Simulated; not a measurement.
# Where the states of PbF₂ lie

Fluorocronite (PbF₂) (space group Fm3̄m, No. 225), a = 5.927 Å. Calculated with the PBE functional (a plane-wave cutoff of 420 eV and 8 × 8 × 8 k-points); the density of states was taken on 12 × 12 × 12 k-points. Zero is the top of the valence band.

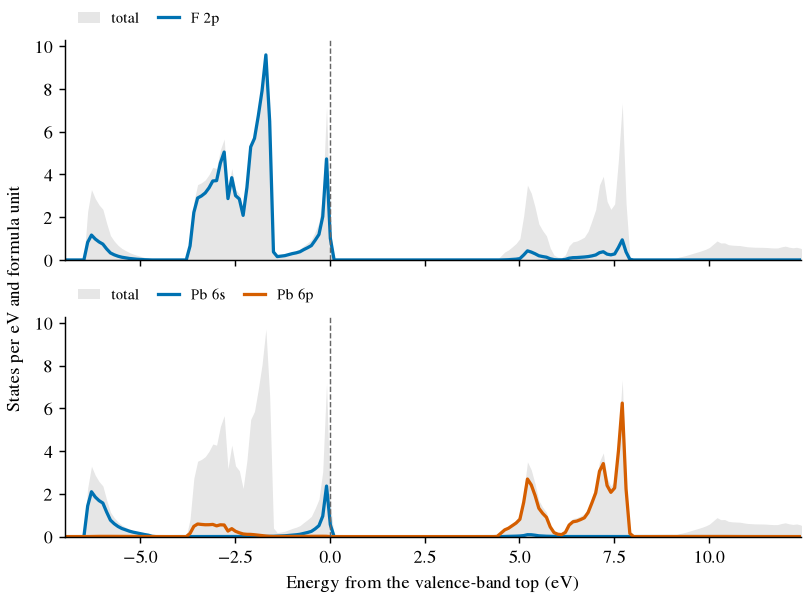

**How wide is the gap?** About 4.4 eV.

**What are the lowest empty states made of?** Mainly Pb 6p (79 %) with F 2p (10 %), counted over 1.5 eV from the edge.

**Which shell gives the states between −6.4 and −5.0 eV, and how many electrons per formula unit do they hold?** Mostly Pb 6s (66 %) with F 2p (31 %); 2 electrons.

PBE as a rule gives too small a gap. Spin–orbit coupling is left out. It splits the 6p states of Pb by over 1 eV, which narrows such gaps, often by several tenths of an eV.

Measured cost: 1.9 s on 4 threads of AMD EPYC 9B45 (Zen 5), shared host (SCF, fields at the nuclei and DOS, PBE, PbF2, 3 atoms, k-mesh 8×8×8, cutoff 420 eV, dense mesh 12×12×12).
